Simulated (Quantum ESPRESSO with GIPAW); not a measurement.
# 19F and 25Mg NMR of SrMgF4, calculated

Wanted: NMR shieldings for each site of SrMgF4.

Method: DFT, PBEsol, plane-wave PAW (pslibrary 1.0.0 recipes), scalar-relativistic, GIPAW; a patched development version of the program, in Quantum ESPRESSO with GIPAW 8.0dev (patched build).

The database entry behind the starting cell lists a temperature of 473 K, so it need not match the best structure at ambient conditions.

## (1) Starting point

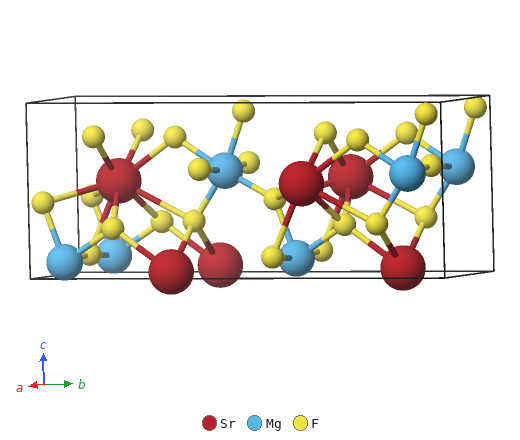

The cell as given, slightly off an axis (strontium red, magnesium blue, fluorine yellow). This picture shows the conventional cell, with its axes. Some periodic images of atoms are drawn too.

The cell is an entry of the Crystallography Open Database; it need not be the form that is stable at ambient conditions.

This structure had its atoms relaxed beforehand (DFT, PBEsol, plane-wave PAW (pslibrary 1.0.0 recipes), Quantum ESPRESSO with GIPAW), starting from the database entry, since shieldings follow bond lengths closely.

## (2) Self-consistent run

GIPAW is a response on top of the ground state, so the wavefunctions come first. Their errors pass straight into the induced current, hence the tight threshold. No empty states are asked for: the response is solved without them. The mesh has a spacing of 0.42 Å⁻¹ at most. The PAW files were made with ld1.x from the pslibrary 1.0.0 recipes, with GIPAW reconstruction switched on (the recipe of F slightly mended, as the packaged one fails to give a sound file).

Contents of scf.in:

```
&control
  calculation = 'scf'
  prefix = 'x'
  outdir = './tmp/'
  pseudo_dir = './'
/
&system
  ibrav = 0
  nat = 12
  ntyp = 3
  ecutwfc = 65
  ecutrho = 390
  nbnd = 48
/
&electrons
  conv_thr = 1.0d-10
  mixing_beta = 0.7
  electron_maxstep = 100
/
ATOMIC_SPECIES
  Sr 87.620 Sr.pbesol-spn-kjpaw_psl.1.0.0-gipaw.UPF
  Mg 24.305 Mg.pbesol-spnl-kjpaw_psl.1.0.0-gipaw.UPF
  F 18.998 F.pbesol-n-kjpaw_psl.1.0.0-gipaw.UPF
CELL_PARAMETERS angstrom
  1.96850000 -7.24400000 0.00000000
  1.96850000 7.24400000 0.00000000
  0.00000000 0.00000000 5.63800000
ATOMIC_POSITIONS crystal
  Sr 0.34033450 0.65966550 0.53868898
  Sr 0.65966550 0.34033450 0.03868898
  Mg 0.91606002 0.08393998 0.09507486
  Mg 0.08393998 0.91606002 0.59507486
  F 0.41425593 0.58574407 0.12102410
  F 0.58574407 0.41425593 0.62102410
  F 0.79783127 0.20216873 0.28664167
  F 0.20216873 0.79783127 0.78664167
  F 0.03518189 0.96481811 0.93324695
  F 0.96481811 0.03518189 0.43324695
  F 0.83909328 0.16090672 0.80830345
  F 0.16090672 0.83909328 0.30830345
K_POINTS automatic
  4 4 3 0 0 0
```

The run is started by

```sh
mpirun -np 4 pw.x -nk 4 -in scf.in > scf.out
```

Output:

```text
using ibrav=0 with symmetry is DISCOURAGED, use correct ibrav instead

     bravais-lattice index     =            0
     lattice parameter (alat)  =      14.1856  a.u.
     unit-cell volume          =    1085.0894 (a.u.)^3
     number of atoms/cell      =           12
     number of atomic types    =            3
     number of electrons       =        96.00
     number of Kohn-Sham states=           48
     kinetic-energy cutoff     =      65.0000  Ry
     charge density cutoff     =     390.0000  Ry
     scf convergence threshold =      1.0E-10
     mixing beta               =       0.7000
     number of iterations used =            8  plain     mixing
     Exchange-correlation= SLA-PW-PSX-PSC
                           (   1   4  10   8   0   0   0)
[...]
Sr               10.00    87.62000     Sr( 1.00)
     Mg               10.00    24.30500     Mg( 1.00)
     F                 7.00    18.99800     F ( 1.00)

      4 Sym. Ops. (no inversion) found ( 2 have fractional translation)
[...]
number of k points=    14
[...]
Dense  grid:   141211 G-vectors     FFT dimensions: (  90,  90,  72)

     Smooth grid:    76803 G-vectors     FFT dimensions: (  75,  75,  60)

     Check: negative core charge=   -0.000009

     Initial potential from superposition of free atoms

     starting charge      95.9841, renormalised to      96.0000
     Starting wfcs are   58 randomized atomic wfcs

     Self-consistent Calculation

     iteration #  1     ecut=    65.00 Ry     beta= 0.70
     Davidson diagonalization with overlap
     ethr =  1.00E-02,  avg # of iterations =  2.0

     total energy              =   -1265.24869290 Ry
     estimated scf accuracy    <       1.39031708 Ry

     iteration #  2     ecut=    65.00 Ry     beta= 0.70
     Davidson diagonalization with overlap
     ethr =  1.45E-03,  avg # of iterations =  3.8

     total energy              =   -1265.66055559 Ry
     estimated scf accuracy    <       1.41396033 Ry

     iteration #  3     ecut=    65.00 Ry     beta= 0.70
     Davidson diagonalization with overlap
     ethr =  1.45E-03,  avg # of iterations =  2.0

     total energy              =   -1265.92677563 Ry
     estimated scf accuracy    <       0.00799823 Ry

[...]
total energy              =   -1265.93493779 Ry
[...]
iteration # 11     ecut=    65.00 Ry     beta= 0.70
     Davidson diagonalization with overlap
     ethr =  8.66E-13,  avg # of iterations =  3.1

     total energy              =   -1265.93493779 Ry
     estimated scf accuracy    <          3.6E-10 Ry

     iteration # 12     ecut=    65.00 Ry     beta= 0.70
     Davidson diagonalization with overlap
     ethr =  3.78E-13,  avg # of iterations =  2.0

     End of self-consistent calculation
     [one-electron energies left out]

!    total energy              =   -1265.93493779 Ry
     total all-electron energy =    -15105.760603 Ry
     estimated scf accuracy    <          5.3E-11 Ry

     The total energy is the sum of the following terms:
     one-electron contribution =    -422.23665532 Ry
     hartree contribution      =     258.50221695 Ry
     xc contribution           =    -147.51081864 Ry
     ewald contribution        =    -464.44331038 Ry
     one-center paw contrib.   =    -490.24637040 Ry

     convergence has been achieved in  12 iterations
[...]
JOB DONE.
```

The job ended after 75 s (4 MPI ranks of Arm Neoverse V2, shared host; peak memory 1.2 GiB; 5 min of CPU time).

It converged in 12 cycles to an estimated accuracy of 5e-11 Ry, on 14 irreducible k-points.

## (3) GIPAW: job nmr

The job finds the current that a weak uniform field induces (applied as a long wave, q_gipaw) and the field that this current makes at each nucleus. On atoms with p or d valence electrons much of the paramagnetic part arises close to the nucleus, where the PAW partial waves rebuild the true states. pawproj makes the reconstruction use the PAW data sets' own projectors.

Contents of nmr.in:

```
&inputgipaw
  job = 'nmr'
  prefix = 'x'
  tmp_dir = './tmp/'
  restart_mode = 'from_scratch'
  verbosity = 'low'
  q_gipaw = 0.01
  spline_ps = .true.
  conv_threshold = 1.0d-11
  use_nmr_macroscopic_shape = .false.
  pawproj(1) = .true.
  pawproj(2) = .true.
  pawproj(3) = .true.
/
```

The run is started by

```sh
mpirun -np 4 gipaw.x -in nmr.in > nmr.out
```

Output:

```text
[banner, memory and clock lines left out]
[a note of our patched build left out]

     Parallelizing q-star over 1 images

     IMPORTANT: XC functional enforced from input :
     Exchange-correlation= PBESOL
                           (   1   4  10   8   0   0   0)
     Any further DFT definition will be discarded
     Please, verify this is what you really want

     Check: negative core charge=   -0.000009
[...]
projs nearly linearly dependent: l=0  n1,n2= 1, 2  s=  0.99265140
[...]
alpha_pv=    140.3315 eV

     spline_ps is .false., expect some extrapolation errors

     q-space interpolation up to    78.00 Rydberg

     GIPAW job: nmr
     NMR macroscopic correction: no
[...]
Computing the magnetic susceptibility     isolve=0    ethr=  0.1000E-10
     Starting from scratch
     k-point #    1 of    14      pool #  1    cpu time:       1.2
[...]
End of magnetic susceptibility calculation

     f-sum rule (1st term):
           -80.9966         -0.0000          0.0000
             0.0000        -80.9938          0.0000
             0.0000          0.0000        -81.0008

     f-sum rule (2nd term):
            -3.3393          0.0000          0.0000
            -0.0000         -3.3410          0.0000
             0.0000          0.0000         -3.3350

     f-sum rule (should be   -84.3270):
           -84.3360          0.0000          0.0000
             0.0000        -84.3348          0.0000
             0.0000          0.0000        -84.3358

[... susceptibilities left out ...]
     Contributions to the NMR chemical shifts: -------------------------------

     Macroscopic shape contribution in ppm:                    0.00
             0.0000          0.0000          0.0000
             0.0000          0.0000          0.0000
             0.0000          0.0000          0.0000

     Core contribution in ppm:

     Atom  1  Sr  pos: (  0.262232  0.308156  0.404589)  core sigma:        3439.71
     Atom  2  Sr  pos: (  0.262232 -0.308156  0.029058)  core sigma:        3439.71
     Atom  3  Mg  pos: (  0.262232 -0.803000  0.071407)  core sigma:         412.20
     Atom  4  Mg  pos: (  0.262232  0.803000  0.446938)  core sigma:         412.20
     Atom  5  F   pos: (  0.262232  0.165487  0.090897)  core sigma:         305.83
     Atom  6  F   pos: (  0.262232 -0.165487  0.466428)  core sigma:         305.83
     Atom  7  F   pos: (  0.262232 -0.574817  0.215286)  core sigma:         305.83
     Atom  8  F   pos: (  0.262232  0.574817  0.590817)  core sigma:         305.83
     Atom  9  F   pos: (  0.262232  0.897103  0.700927)  core sigma:         305.83
     Atom 10  F   pos: (  0.262232 -0.897103  0.325396)  core sigma:         305.83
     Atom 11  F   pos: (  0.262232 -0.654453  0.607086)  core sigma:         305.83
     Atom 12  F   pos: (  0.262232  0.654453  0.231555)  core sigma:         305.83

     Bare contribution in ppm:

     Atom  1  Sr  pos: (  0.262232  0.308156  0.404589)  bare sigma:         111.83
[...]
Atom  2  Sr  pos: (  0.262232 -0.308156  0.029058)  bare sigma:         111.83
[...]
Atom  3  Mg  pos: (  0.262232 -0.803000  0.071407)  bare sigma:          94.86
[...]
Atom  4  Mg  pos: (  0.262232  0.803000  0.446938)  bare sigma:          94.86
[...]
Atom  5  F   pos: (  0.262232  0.165487  0.090897)  bare sigma:          94.85
[...]
Atom  6  F   pos: (  0.262232 -0.165487  0.466428)  bare sigma:          94.85
[...]
Atom  7  F   pos: (  0.262232 -0.574817  0.215286)  bare sigma:          77.90
[...]
Atom  8  F   pos: (  0.262232  0.574817  0.590817)  bare sigma:          77.90
[...]
Atom  9  F   pos: (  0.262232  0.897103  0.700927)  bare sigma:          94.06
[...]
Atom 10  F   pos: (  0.262232 -0.897103  0.325396)  bare sigma:          94.06
[...]
Atom 11  F   pos: (  0.262232 -0.654453  0.607086)  bare sigma:          83.75
[...]
Atom 12  F   pos: (  0.262232  0.654453  0.231555)  bare sigma:          83.75
[...]
Diamagnetic contribution in ppm:

     Atom  1  Sr  pos: (  0.262232  0.308156  0.404589)  dia sigma:         -26.17
[...]
Atom  2  Sr  pos: (  0.262232 -0.308156  0.029058)  dia sigma:         -26.17
[...]
Atom  3  Mg  pos: (  0.262232 -0.803000  0.071407)  dia sigma:         168.93
[...]
Atom  4  Mg  pos: (  0.262232  0.803000  0.446938)  dia sigma:         168.93
[...]
Atom  5  F   pos: (  0.262232  0.165487  0.090897)  dia sigma:          43.36
[...]
Atom  6  F   pos: (  0.262232 -0.165487  0.466428)  dia sigma:          43.36
[...]
Atom  7  F   pos: (  0.262232 -0.574817  0.215286)  dia sigma:          43.28
[...]
Atom  8  F   pos: (  0.262232  0.574817  0.590817)  dia sigma:          43.28
[...]
Atom  9  F   pos: (  0.262232  0.897103  0.700927)  dia sigma:          43.33
[...]
Atom  5  F   pos: (  0.262232  0.165487  0.090897)  para sigma:         184.03
[...]
Atom  6  F   pos: (  0.262232 -0.165487  0.466428)  para sigma:         184.03
[...]
Atom  7  F   pos: (  0.262232 -0.574817  0.215286)  para sigma:         110.41
[...]
Atom  8  F   pos: (  0.262232  0.574817  0.590817)  para sigma:         110.41
[...]
Atom  9  F   pos: (  0.262232  0.897103  0.700927)  para sigma:         180.69
[...]
Atom 10  F   pos: (  0.262232 -0.897103  0.325396)  para sigma:         180.69
[...]
Atom 11  F   pos: (  0.262232 -0.654453  0.607086)  para sigma:         138.45
[...]
Atom 12  F   pos: (  0.262232  0.654453  0.231555)  para sigma:         138.45
[...]
Paramagnetic US occ-occ contribution in ppm:

     Atom  1  Sr  pos: (  0.262232  0.308156  0.404589)  para_oo sigma:          -6.00
[...]
Atom  2  Sr  pos: (  0.262232 -0.308156  0.029058)  para_oo sigma:          -6.00
[...]
Atom  3  Mg  pos: (  0.262232 -0.803000  0.071407)  para_oo sigma:          -1.97
[...]
Atom  4  Mg  pos: (  0.262232  0.803000  0.446938)  para_oo sigma:          -1.97
[...]
Atom  5  F   pos: (  0.262232  0.165487  0.090897)  para_oo sigma:          -1.90
[...]
Atom  6  F   pos: (  0.262232 -0.165487  0.466428)  para_oo sigma:          -1.90
[...]
Atom  7  F   pos: (  0.262232 -0.574817  0.215286)  para_oo sigma:          -0.83
[...]
Atom  8  F   pos: (  0.262232  0.574817  0.590817)  para_oo sigma:          -0.83
[...]
Atom  9  F   pos: (  0.262232  0.897103  0.700927)  para_oo sigma:          -1.89
[...]
Atom 10  F   pos: (  0.262232 -0.897103  0.325396)  para_oo sigma:          -1.89
[...]
Atom 11  F   pos: (  0.262232 -0.654453  0.607086)  para_oo sigma:          -1.10
[...]
Atom 12  F   pos: (  0.262232  0.654453  0.231555)  para_oo sigma:          -1.10
[...]
Paramagnetic US L_R Q_R contribution in ppm:

     Atom  1  Sr  pos: (  0.262232  0.308156  0.404589)  para_lq sigma:         784.15
[...]
Atom  2  Sr  pos: (  0.262232 -0.308156  0.029058)  para_lq sigma:         784.15
[...]
Atom  3  Mg  pos: (  0.262232 -0.803000  0.071407)  para_lq sigma:        -366.55
[...]
Atom  4  Mg  pos: (  0.262232  0.803000  0.446938)  para_lq sigma:        -366.55
[...]
Atom  5  F   pos: (  0.262232  0.165487  0.090897)  para_lq sigma:        -304.80
[...]
Atom  6  F   pos: (  0.262232 -0.165487  0.466428)  para_lq sigma:        -304.80
[...]
Atom  7  F   pos: (  0.262232 -0.574817  0.215286)  para_lq sigma:        -304.16
[...]
Atom  8  F   pos: (  0.262232  0.574817  0.590817)  para_lq sigma:        -304.16
[...]
Atom  9  F   pos: (  0.262232  0.897103  0.700927)  para_lq sigma:        -304.85
[...]
Atom 10  F   pos: (  0.262232 -0.897103  0.325396)  para_lq sigma:        -304.85
[...]
Atom 11  F   pos: (  0.262232 -0.654453  0.607086)  para_lq sigma:        -306.54
[...]
Atom 12  F   pos: (  0.262232  0.654453  0.231555)  para_lq sigma:        -306.54
[...]
Total NMR chemical shifts in ppm: ---------------------------------------
     (adopting the Simpson convention for anisotropy and asymmetry)-----------

     Atom  1  Sr  pos: (  0.262232  0.308156  0.404589)  Total sigma:        3023.50
          3072.3136          0.0000         -0.0000
             0.0000       2961.9866         41.0982
             0.0000         42.0759       3036.1931

     Sr      1    anisotropy:   -120.21    eta:    0.2183
[...]
Atom  2  Sr  pos: (  0.262232 -0.308156  0.029058)  Total sigma:        3023.50
[... its tensor is left out ...]
     Atom  3  Mg  pos: (  0.262232 -0.803000  0.071407)  Total sigma:         554.38
           554.4794          0.0000         -0.0000
            -0.0000        554.2557          1.4188
             0.0000          1.5804        554.4072

     Mg      3    anisotropy:     -2.33    eta:    0.8728
[...]
Atom  4  Mg  pos: (  0.262232  0.803000  0.446938)  Total sigma:         554.38
[... its tensor is left out ...]
     Atom  5  F   pos: (  0.262232  0.165487  0.090897)  Total sigma:         321.36
           322.9165         -0.0000         -0.0000
            -0.0000        309.4617         12.3091
             0.0000         11.6771        331.7148

     F       5    anisotropy:    -25.70    eta:    0.8188
[...]
Atom  6  F   pos: (  0.262232 -0.165487  0.466428)  Total sigma:         321.36
[... its tensor is left out ...]
     Atom  7  F   pos: (  0.262232 -0.574817  0.215286)  Total sigma:         232.43
           233.2328         -0.0000         -0.0000
            -0.0000        235.8606        -43.1216
            -0.0000        -45.4984        228.1941

     F       7    anisotropy:    -67.32    eta:    0.9642
[...]
Atom  8  F   pos: (  0.262232  0.574817  0.590817)  Total sigma:         232.43
[... its tensor is left out ...]
     Atom  9  F   pos: (  0.262232  0.897103  0.700927)  Total sigma:         317.17
           311.2920          0.0000          0.0000
            -0.0000        336.2125         11.7478
            -0.0000          8.3589        303.9974

     F       9    anisotropy:     32.89    eta:    0.4641
[...]
Atom 10  F   pos: (  0.262232 -0.897103  0.325396)  Total sigma:         317.17
[... its tensor is left out ...]
     Atom 11  F   pos: (  0.262232 -0.654453  0.607086)  Total sigma:         263.62
           289.7367         -0.0000          0.0000
             0.0000        225.1591        -14.2927
            -0.0000        -16.0696        275.9531

     F      11    anisotropy:    -63.97    eta:    0.2249
[...]
Atom 12  F   pos: (  0.262232  0.654453  0.231555)  Total sigma:         263.62
[... its tensor is left out ...]
```

Wall time 24 min (4 MPI ranks); peak memory 0.7 GiB; 1.6 h of CPU time.

The f-sum rule is met to 0.0090 of 84.3 (0.01 %). Converged shieldings require that this miss be small, but a small miss does not prove them.

From the symmetric part of each tensor, with principal values σ11 ≤ σ22 ≤ σ33: σ_iso is their mean, the span is σ33 − σ11 and the skew 3(σ_iso − σ22)/span. (gipaw.x prints an anisotropy in another convention.)

| site | atom no. | atoms in cell | σ_iso (ppm) | span (ppm) | skew |
| --- | --- | --- | --- | --- | --- |
| Sr | 1 | 2 | 3023 | 129 | -0.73 |
| Mg | 3 | 2 | 554.4 | 3.0 | -0.10 |
| F(1) | 5 | 2 | 321.4 | 32.7 | -0.14 |
| F(2) | 7 | 2 | 232.4 | 89.0 | -0.03 |
| F(3) | 9 | 2 | 317.2 | 38.0 | 0.46 |
| F(4) | 11 | 2 | 263.6 | 68.8 | -0.72 |

The macroscopic shape term is switched off. For a spherical sample the valence susceptibility of this run would add about 9 ppm to every site, a rough estimate, since the susceptibility converges slowly and lacks part of the PAW terms. Differences within the crystal don't depend on it, but shieldings of different compounds can't be compared to better than a few ppm without it.

In this run the largest span among the lighter atoms is that of F(2) (site symmetry m), with principal values 187.6, 233.2 and 276.5 ppm.

25Mg and 87Sr also have a quadrupolar coupling here. It is not given: on PAW files the efg job of this gipaw.x leaves out the augmentation charge of neighbouring atoms and can miss by tens of per cent.

## (4) NMR parameters by site

A shielding is counted from the bare nucleus and a shift from a reference compound, with the opposite sign. A fitted line does better than one reference, as its slope takes up part of the functional's error.

Reference lines, from the same functional and files: 19F: δ = (90.6 − σ) / 1.258, zero at CFCl3, fitted to 14 measured values, from BaF2, BaLiF3, CdF2, InF3, K3YF6, KF, LiF, MgF2 and NaF and others, with a scatter of 7.1 ppm r.m.s. (CaF2 and ScF3 fall off this line, as semilocal functionals put their cations' empty d or f shells too low, and are left out), on σ without the shape term. Kinds of site that fitted badly were split off after the misses were seen, so the scatter is that of the points kept.

Covalently bonded atoms count as neighbours within 1.18 times the sum of their radii. Otherwise a cation's neighbours lie within 1.2 times its shortest bond (1.3 for large cations, each anion's radius taken off where they differ), and an anion's are the cations that count it.

| site | atom no. | atoms in cell | surroundings | bonds (Å) | δ_iso (ppm) |
| --- | --- | --- | --- | --- | --- |
| Sr | 1 | 2 | SrF9 | 2.44 to 2.91 | - |
| Mg | 3 | 2 | MgF6 | 1.95 to 2.03 | - |
| F(1) | 5 | 2 | bound to Mg2Sr | 1.97 to 2.59 | -183.5 |
| F(2) | 7 | 2 | bound to MgSr3 | 2.02 to 2.50 | -112.8 |
| F(3) | 9 | 2 | bound to Mg2Sr2 | 1.95 to 2.74 | -180.2 |
| F(4) | 11 | 2 | bound to MgSr3 | 1.96 to 2.91 | -137.6 |

By surroundings the F shifts are 3-coordinate: -183.5; 4-coordinate: -180.2 to -112.8 ppm.

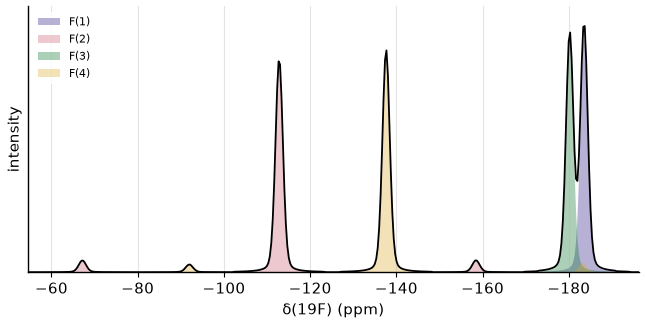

Simulated spectrum: 19F MAS at 30 kHz, 16.4 T (657.3 MHz), lines broadened by 2 ppm; rigid lattice, with dipolar and J couplings left out. Lines over 1.5 % of the strongest (ppm: area): -67.2: 0.05, -92.0: 0.03, -112.8: 0.87, -137.6: 0.90, -158.5: 0.05, -180.2: 0.96, -183.5: 1.00. Spinning sidebands lie 45.6 ppm apart.

At this broadening the 4 isotropic lines are resolved; in a real sample the residual dipolar coupling among these abundant spins may hide that.

## (5) What the settings change

Each row names what was changed: the structure as given shows what the relaxation did.

Changes of σ_iso (ppm) against the run above (PBEsol, cutoffs 65 and 390 Ry, mesh 4×4×3, 1.7 h). Times are CPU times of pw.x and gipaw.x together, on 4 MPI ranks of Arm Neoverse V2, shared host; on a shared host they are rough.

| run | CPU time | f-sum miss | Sr | Mg | F(1) | F(2) | F(3) | F(4) |
| --- | --- | --- | --- | --- | --- | --- | --- | --- |
| structure as given | 1.7 h | 0.0089 | +14.2 | -2.8 | +3.8 | +4.6 | +0.7 | -3.9 |

## (6) Outcome

```yaml
19f_shift: -112.8, -137.6, -180.2, -183.5 ppm
25mg_shielding_without_shape_term: 554.4 ppm
87sr_shielding_without_shape_term: 3023 ppm
```

19F has 4 sites, in the ratio 1:1:1:1: F(2) (bound to MgSr3) at a shift of -112.8, F(4) (bound to MgSr3) at a shift of -137.6, F(3) (bound to Mg2Sr2) at a shift of -180.2 and F(1) (bound to Mg2Sr) at a shift of -183.5 ppm. The closest two lie 3.3 ppm apart, less than the scatter of the reference line; errors within one crystal cancel in part, but their order is not certain. A finer mesh and a higher cutoff were not carried through on these files. The scalar-relativistic files are used with non-relativistic response operators, which weighs most on the heavy atoms' own shieldings. This build of gipaw.x prints that it is not audited and that its numbers are no references by themselves. It also reports spline_ps as false although the input sets it; why was not traced.

[Banner, clock, file and message-heading lines were taken out of the pw.x and gipaw.x logs.]

[Logs are printed without paths, hosts, clocks, repeated set-up lines and the standing remarks that a program may print on its own settings, such as how far it seeks lower states.]

[Hosts, paths, dates, database ids (printed as entryN), source tags and the programs' standing remarks are cut or masked in the printed files.]

[Where no reference line passes its bar on scatter, no shift is given, so a measured shift of this compound may stand uncompared.]
